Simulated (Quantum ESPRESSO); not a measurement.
# The crystal structure of CaZn₅

CaZn₅ in the hexagonal space group P6/mmm, a = 5.376 Å and c = 4.230 Å. This is the relaxed structure, by PBE in Quantum ESPRESSO.

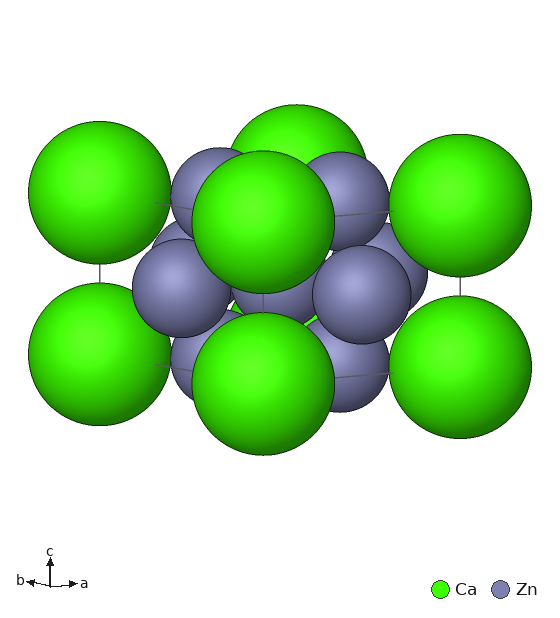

Balls are drawn so that nearest neighbours touch.

Around each Ca lie six Zn, 3.10 Å away. Of the 5 Zn atoms in the cell, 3 have eight Zn and four Ca neighbours, eight at 2.62–2.69 Å and four at 3.42 Å, at the corners of a distorted icosahedron. The other 2 have six Zn and three Ca neighbours, six at 2.62 Å and three at 3.10 Å.

With 1 formula unit in a cell of 105.9 Å³ the density is 5.76 g/cm³. Whether CaZn₅ takes this structure at room conditions isn't tested here.

Measured cost: 4.3 min on 4 MPI ranks of Arm Neoverse V2, shared host (Quantum ESPRESSO's pw.x, cell relaxation, PBE, CaZn5, 6 atoms, k-mesh 6×6×6, cutoff 612.3 eV).

[This study's Quantum ESPRESSO runs used version 7.5.]
